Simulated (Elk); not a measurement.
# Electronic structure of magnetic Mn3Si

How do the spin channels of Mn3Si fill?

Method: PBE; all-electron APW+lo, Dirac cores, scalar-relativistic bands, in Elk 11.2.3 (patched build).

## 1. The starting structure

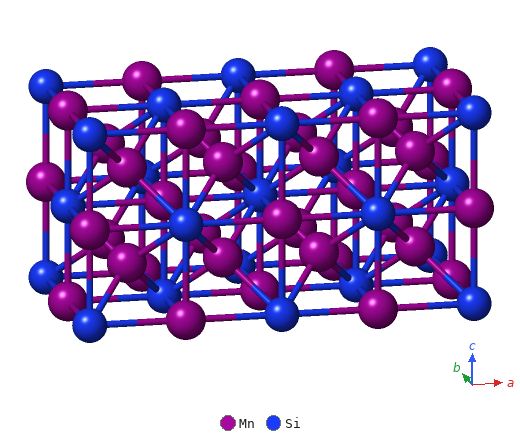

Start, viewed slightly off an axis; manganese purple, silicon blue. 2×1×1 cells are drawn. This picture shows the conventional cell, with its axes. Some periodic images of atoms are drawn too.

## 2. The magnetic state

Bands and densities of states are read from a converged potential, so the magnetic state comes first.

This is the lowest of the starts that converged (ferro +++).

The last three numbers of an atom's line are a seed field in its sphere. It points against the wanted moment and shrinks by the factor reducebf each loop.

elk.in reads:

```
tasks
  0
  33
  73

xctype
  20

rgkmax
  7.0

nempty
  12

swidth
  0.003675

reducebf
  0.5

epsengy
  1e-05

maxscl
  100

lmaxi
  3

spinpol
  .true.

sppath
  './'

avec
  0.00000000000 5.40650644255 5.40650644255
  5.40650644255 0.00000000000 5.40650644255
  5.40650644255 5.40650644255 0.00000000000

atoms
  2
  'Mn.in'
  3
  0.5000000000 0.5000000000 0.5000000000   0.000000 0.000000 -0.175000
  0.2500000000 0.2500000000 0.2500000000   0.000000 0.000000 -0.175000
  0.7500000000 0.7500000000 0.7500000000   0.000000 0.000000 -0.175000
  'Si.in'
  1
  0.0000000000 0.0000000000 0.0000000000   0.000000 0.000000 0.000000

ngridk
  10 10 10

plot3d
  0 0 0
  1 0 0
  0 1 0
  0 0 1
  21 21 21
```

The run is started by

```bash
$ OMP_NUM_THREADS=4 elk
```

Numbers of over 12 decimals in the logs are rounded to 6 here.

The log of the run:

```text
Warning(gndstate): core states of species 2 leak from the muffin-tin :   0.1349072853E-02

--- INFO.OUT ---
┌─────────────────────────┐
│ Elk code version 11.2.3 │
└─────────────────────────┘

All units are atomic (Hartree, Bohr, etc.)

┌─────────────────────────────────────────────────┐
│ Ground-state run starting from atomic densities │
└─────────────────────────────────────────────────┘

Lattice vectors :
   0.000000000       5.406506443       5.406506443
   5.406506443       0.000000000       5.406506443
   5.406506443       5.406506443       0.000000000

Species : 1 (Mn)
 parameters loaded from : Mn.in
 name : manganese
 nuclear charge    :   -25.00000000
 electronic charge :    25.00000000
 atomic mass :    100145.9370
 muffin-tin radius :    2.316085962
 number of radial points in muffin-tin :    993
 inner part over the whole radius :   0.9902244199E-02
 number on inner part of muffin-tin    :    699
 approximate nuclear radius :   0.7074591925E-04
 number of mesh points to nuclear radius :    331
 atomic positions (lattice), magnetic fields (Cartesian) :
  1 :   0.50000000  0.50000000  0.50000000    0.00000000  0.00000000 -0.17500000
  2 :   0.25000000  0.25000000  0.25000000    0.00000000  0.00000000 -0.17500000
  3 :  -0.25000000 -0.25000000 -0.25000000    0.00000000  0.00000000 -0.17500000

Species : 2 (Si)
 parameters loaded from : Si.in
 name : silicon
 nuclear charge    :   -14.00000000
 electronic charge :    14.00000000
 atomic mass :    51196.73458
 muffin-tin radius :    2.200000000
 number of radial points in muffin-tin :    793
 inner part over the whole radius :   0.9899632250E-02
 number on inner part of muffin-tin    :    553
 approximate nuclear radius :   0.5963282101E-04
 number of mesh points to nuclear radius :    246
 atomic positions (lattice), magnetic fields (Cartesian) :
  1 :   0.00000000  0.00000000  0.00000000    0.00000000  0.00000000  0.00000000

Total number of atoms per unit cell :    4
Total muffin-tin volume :    200.7277542
 ratio of muffin-tin to unit cell volume :   0.6350782736

Spin treatment :
 spin-polarised
 global magnetic field (Cartesian) :    0.000000000       0.000000000       0.000000000
 collinear magnetisation in z-direction

Number of Bravais lattice symmetries :   48
Number of crystal symmetries         :   48
Crystal has inversion symmetry
Real symmetric eigensolver will be used

k-point grid :     10    10    10
k-point offset :    0.000000000       0.000000000       0.000000000
k-point set is reduced with full crystal symmetry group
Total number of k-points :       47

Muffin-tin radius times maximum |G+k| :    7.000000000
 using average radius
Maximum |G+k| for APW functions       :    3.060692030
Maximum (1/2)|G+k|²                   :    4.683917850
Maximum |G| for potential and density :    12.00000000
Constant for pseudocharge density :    7
 order of it for each species :   14  14
 order of it for pair densities of each species (exact exchange by exxq0 0: 14) :   10   9
Radial integration step length :    1

G-vector grid sizes :     30    30    30
Number of G-vectors :     9257

Maximum angular momentum used for
 APW functions            :    8
 outer part of muffin-tin :    6
 inner part of muffin-tin :    3

Number of empty states         :     48
Total number of valence states :    146
Total number of core states    :     40

Third-order local-orbitals added for an l without core states : T
Total number of local-orbitals :     73

Exchange-correlation functional :     20     0     0
 Perdew-Burke-Ernzerhof, Phys. Rev. Lett. 77, 3865 (1996)
 gradient requirement :    1
 generalised gradient approximation (GGA)

Smearing type :    3
 Fermi-Dirac
Smearing width :   0.3675000000E-02
Effective electronic temperature (K) :    1160.473216

Mixing type :    3
 Broyden mixing, J. Phys. A: Math. Gen. 17, L317 (1984)

Kohn-Sham potential initialised from atomic data

┌──────────────────────────────┐
│ Self-consistent loop started │
└──────────────────────────────┘

┌─────────────────┐
│ Loop number : 1 │
└─────────────────┘

Energies :
 Fermi                       :     0.270211
 sum of occupied eigenvalues :     -2177.2129823904
 electron kinetic            :      3805.8934812988
 core electron kinetic       :      3447.6441697577
 Coulomb                     :     -7394.8813459788
 Coulomb potential           :     -5750.2414896649
 nuclear-nuclear             :     -681.94586075912
 electron-nuclear            :     -7701.3596908227
 Hartree                     :      988.42420560296
 Madelung                    :     -4519.7606011464
 xc potential                :     -232.58265574238
 xc effective B-field        :    -0.240892
 external B-field            :      0.000000
 exchange                    :     -173.58703374022
 correlation                 :     -4.034022
 electron entropic           :    -0.77913624700188E-02
 total energy                :     -3766.6167119161
 (external B-field energy excluded from total)

Density of states at Fermi energy :    181.4129679
 (states/Hartree/unit cell)

Estimated indirect band gap :   0.2939282735E-03
 from k-point 43 to k-point 11
Estimated direct band gap   :   0.1215804280E-02
 at k-point 16

Charges :
 core                        :    40.00000000
 valence                     :    49.00000000
 interstitial                :    5.069581502
 muffin-tins (core leakage)
  species : 1 (Mn)
   atom 1                    :    24.15721478     ( -0.2226275431E-06)
   atom 2                    :    23.76377574     ( -0.2226274347E-06)
   atom 3                    :    23.76377574     ( -0.2226274347E-06)
  species : 2 (Si)
   atom 1                    :    12.24565224     (  0.1456774373E-02)
 total in muffin-tins        :    83.93041850
 total calculated charge     :    88.99784504
 total charge                :    89.00000000
 error                       :   0.2154964551E-02

Moments :
 interstitial                :   0.1645745956E-01
 muffin-tins
  species : 1 (Mn)
   atom 1                    :    2.047329771
   atom 2                    :    1.951154116
   atom 3                    :    1.951154116
  species : 2 (Si)
   atom 1                    :  -0.7061371904E-01
 total in muffin-tins        :    5.879024284
 total moment                :    5.895481743

[... earlier loops left out ...]

┌──────────────────┐
│ Loop number : 43 │
└──────────────────┘

Energies :
 Fermi                       :     0.374525
 sum of occupied eigenvalues :     -2169.8905916855
 electron kinetic            :      3810.1065050894
 core electron kinetic       :      3447.6401912383
 Coulomb                     :     -7398.2538435107
 Coulomb potential           :     -5749.3091247047
 nuclear-nuclear             :     -681.94586075912
 electron-nuclear            :     -7709.0332594694
 Hartree                     :      992.72527671787
 Madelung                    :     -4523.5992811583
 xc potential                :     -230.51428212370
 xc effective B-field        :    -0.173691
 external B-field            :      0.000000
 exchange                    :     -173.85513809469
 correlation                 :     -4.034843
 electron entropic           :    -0.35264990765401E-02
 total energy                :     -3766.0408460201
 (external B-field energy excluded from total)

Density of states at Fermi energy :    75.83218424
 (states/Hartree/unit cell)

Estimated indirect band gap :   0.4363718825E-03
 from k-point 14 to k-point 38
Estimated direct band gap   :   0.2578728607E-02
 at k-point 4

Charges :
 core                        :    40.00000000
 valence                     :    49.00000000
 interstitial                :    4.912399706
 muffin-tins (core leakage)
  species : 1 (Mn)
   atom 1                    :    23.85530175     ( -0.2226274933E-06)
   atom 2                    :    23.94675665     ( -0.2226274454E-06)
   atom 3                    :    23.94675665     ( -0.2226274454E-06)
  species : 2 (Si)
   atom 1                    :    12.33878525     (  0.1349072853E-02)
 total in muffin-tins        :    84.08760029
 total calculated charge     :    88.99802305
 total charge                :    89.00000000
 error                       :   0.1976946740E-02

Moments :
 interstitial                :   0.2756204140E-01
 muffin-tins
  species : 1 (Mn)
   atom 1                    :    2.621075125
   atom 2                    :  -0.8308203679
   atom 3                    :  -0.8308203679
  species : 2 (Si)
   atom 1                    :   0.4176776881E-01
 total in muffin-tins        :    1.001202158
 total moment                :    1.028764199

┌──────────────────────────────┐
│ Self-consistent loop stopped │
└──────────────────────────────┘

Warning : core states of species 2 leak from the muffin-tin :   0.1349072853E-02

Wrote STATE.OUT
```

The job ended after 13 min (4 threads of Arm Neoverse N1, shared host; peak memory 0.52 GiB).

Spin moment in the muffin-tin sphere by atom:

```
atom  spin moment in the muffin-tin sphere (μB)
 Mn1                                       2.62
 Mn2                                      -0.83
 Mn3                                      -0.83
 Si4                                       0.04
```

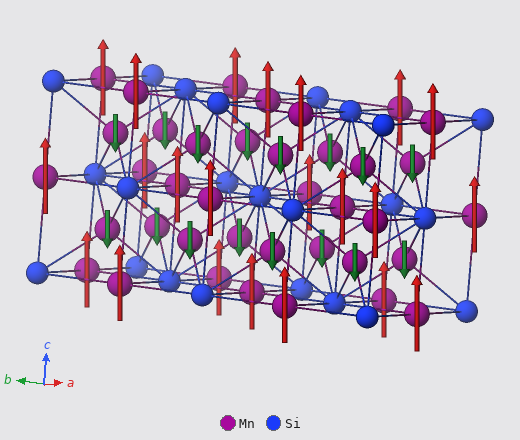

Spin moment in the muffin-tin sphere as arrows, the longest 2.62 μB. Up and down stand for the sign. Arrows give size and sign along the axis of quantisation, drawn up and down the page. Each arrow also spans its atom, so small moments look longer than they are. The two directions have two colours. 1×2×1 conventional cells are drawn. Some periodic images of atoms are drawn too.

Numbers from this step:

| Item | Value |
| --- | --- |
| density of states at the Fermi level | 2.787 states/eV/cell |
| moment between the spheres | 0.02756 μB |
| magnetization | 1.029 μB |
| final state | ferrimagnetic |

On 2 Mn atoms the moment turned against its typed sign.

## 3. Levels along a path and on the mesh

The potential is kept. Point names follow a standard table for this cell's lattice and can differ from other conventions. The density of states is interpolated from the levels on the mesh (so its value at the Fermi level can differ from the smeared one of the ground-state run), and the bands are solved anew along a path of special points.

elk.in reads:

```
tasks
  10
  20
  15

xctype
  20

rgkmax
  7.0

nempty
  12

swidth
  0.003675

reducebf
  0.5

epsengy
  1e-05

maxscl
  100

lmaxi
  3

spinpol
  .true.

sppath
  './'

avec
  0.00000000000 5.40650644255 5.40650644255
  5.40650644255 0.00000000000 5.40650644255
  5.40650644255 5.40650644255 0.00000000000

atoms
  2
  'Mn.in'
  3
  0.5000000000 0.5000000000 0.5000000000   0.000000 0.000000 -0.000175
  0.2500000000 0.2500000000 0.2500000000   0.000000 0.000000 -0.000175
  0.7500000000 0.7500000000 0.7500000000   0.000000 0.000000 -0.000175
  'Si.in'
  1
  0.0000000000 0.0000000000 0.0000000000   0.000000 0.000000 0.000000

ngridk
  10 10 10

wplot
  300 60 1
  -0.35000 0.25000

plot1d
  7 84
  0.00000000 0.00000000 0.00000000
  0.50000000 0.00000000 0.50000000
  0.62500000 0.25000000 0.62500000
  0.37500000 0.37500000 0.75000000
  0.00000000 0.00000000 0.00000000
  0.50000000 0.50000000 0.50000000
  0.50000000 0.25000000 0.75000000
```

The run is started by

```bash
$ OMP_NUM_THREADS=4 elk
```

The log of the run:

```text
┌─────────────────────────────────┐
│ Elk code version 11.2.3 started │
└─────────────────────────────────┘

Info(readinput): the functional depends on the density's gradient
 muffin-tin radial points multiplied by    2.00000
 (not where nrmtscf is given)

┌───────────────────┐
│ Current task : 10 │
└───────────────────┘
Info(checkmt): changed muffin-tin radius of species 1 (Mn) from   2.4000 to   2.3161

Info(writedos):
 Total density of states written to TDOS.OUT

 Partial density of states written to PDOS_Sss_Aaaaa.OUT
 for all species and atoms

 Spin-quantisation axis :    0.000000000       0.000000000       1.000000000

 Eigenvalues of a random matrix symmetrised with the site
 symmetries in the Yₗₘ basis written to ELMIREP.OUT for all
 species and atoms. Degenerate eigenvalues correspond to
 irreducible representations of each site symmetry group

 Interstitial density of states written to IDOS.OUT

 Fermi energy is at zero in plots

 DOS units are states/Hartree/unit cell

┌───────────────────┐
│ Current task : 20 │
└───────────────────┘

Info(bandstr):
 Band structure plot written to BAND.OUT

 Fermi energy is at zero in plot

 Vertex location lines written to BANDLINES.OUT

┌───────────────────┐
│ Current task : 15 │
└───────────────────┘

Info(writelsj):
 muffin-tin L, S and J expectation values written to LSJ.OUT

┌──────────────────┐
│ Elk code stopped │
└──────────────────┘
```

Elapsed: 6.6 min, on 4 threads; peak memory 0.58 GiB; 22 min of CPU time.

Electronic bands along the path, in eV, zero at the Fermi level; # counts the bands kept:

```
point  up #11  up #12  up #13  up #14  down #10  down #11  down #12  down #13
    Γ   -0.16    0.76    0.76    0.76      0.01      0.01      0.01      0.76
    X   -1.07   -0.18   -0.17    0.14     -0.85     -0.85     -0.21      0.56
    U   -0.89   -0.75   -0.51    0.00     -1.25     -1.11     -0.79      0.87
    K   -0.89   -0.75   -0.51    0.00     -1.25     -1.11     -0.79      0.87
    Γ   -0.16    0.76    0.76    0.76      0.01      0.01      0.01      0.76
    L   -0.48   -0.48   -0.31   -0.31     -1.22     -1.20     -1.19      0.91
    W   -1.07   -0.51   -0.28    0.16     -1.53     -1.02     -0.79      0.96
```

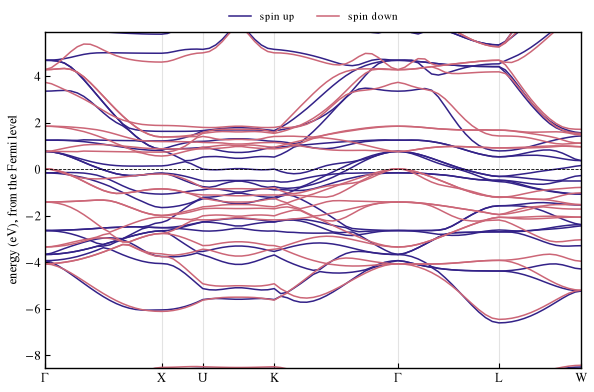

Electronic bands along the path; the two colours are the two spins.

The density of states has structure finer than the step of the table below, so its rows give means over 1 eV, whole bins alone (the curve runs from -9.52 to 6.75 eV). Peaks (eV: height): up -3.2: 2.91, -2.7: 7.09, -0.4: 5.21, 0.9: 3.85; down -2.2: 5.09, -1.1: 5.05, 0.9: 6.48, 1.6: 5.27; Mn1 d up -4.1: 0.735, -2.7: 4.04, -0.4: 1.53, 0.9: 0.695; Mn1 d down -2.2: 0.950, -1.7: 1.20, 0.9: 2.18, 1.6: 3.23; Si4 p up -5.8: 0.281, -4.1: 0.329, -2.6: 0.148, -0.4: 0.132.

Density of states against energy, zero at the Fermi level; means over each step; values in states/eV/cell:

```
energy (eV)       up    down  Mn1 d up  Mn1 d down  Si4 p up  Si4 p down
         -9    0.713   0.696    0.0211      0.0114   0.00301     0.00320
         -8  0.00521  0.0347    2.8e-4     0.00109    2.0e-6      3.1e-5
         -7  0.00192  3.2e-5    8.0e-5           0    2.9e-4      4.6e-6
         -6    0.791   0.739    0.0567      0.0233     0.117       0.114
         -5    0.663   0.525     0.113      0.0281    0.0941      0.0808
         -4     1.52    1.65     0.411       0.124     0.197       0.264
         -3     2.90    1.36      1.35       0.114    0.0753      0.0632
         -2     1.95    3.22     0.775       0.667    0.0588      0.0403
         -1     2.33    3.19     0.642       0.265    0.0380      0.0273
          0     2.93   0.312     0.545     0.00944    0.0494     0.00116
          1     2.62    3.45     0.445        1.32    0.0243      0.0476
          2     1.24    2.31     0.103        1.35    0.0623      0.0507
          3    0.734   0.833    0.0745       0.290    0.0654      0.0643
          4    0.318   0.412    0.0327      0.0976    0.0492      0.0662
          5    0.843   0.885    0.0205      0.0501    0.0377      0.0417
          6    0.764   0.608    0.0517      0.0639    0.0626      0.0553
```

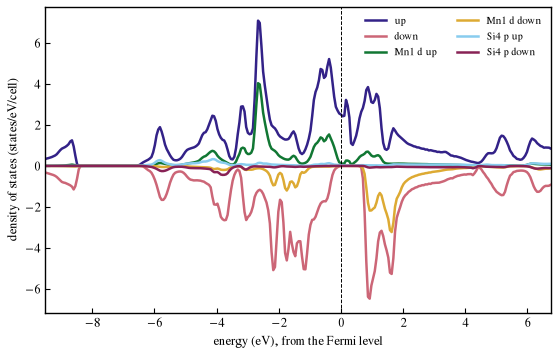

Density of states, plotted against energy. Down spins are drawn negative.

## 4. What came out

```json
{
  "state": "ferrimagnetic",
  "largest moment": "2.62 μB"
}
```

**Reading.** Right at the Fermi level (the table gives means over its steps) the density of states is 2.5 states/eV a cell for spin up and 0.0048 for spin down. Within the window shown, the centres of the Mn1 d states of the two spins lie 2.3 eV apart, a rough measure of the splitting of the spins. The state is the lowest of the starts that converged; no opposed start was among them. These are Kohn–Sham levels without spin–orbit coupling.

[Logs and program files are shortened in this print: banners, set-up blocks, solver, clock and traceback lines can be left out without a mark of their own.]

[Logs are printed without paths, hosts, clocks, repeated set-up lines and the standing remarks that a program may print on its own settings, such as how far it seeks lower states.]

[Hosts, paths, dates, database ids (printed as entryN), source tags and the programs' standing remarks are cut or masked in the printed files.]

[Where a cell is said to come from a database of computed structures, the database is the Materials Project.]
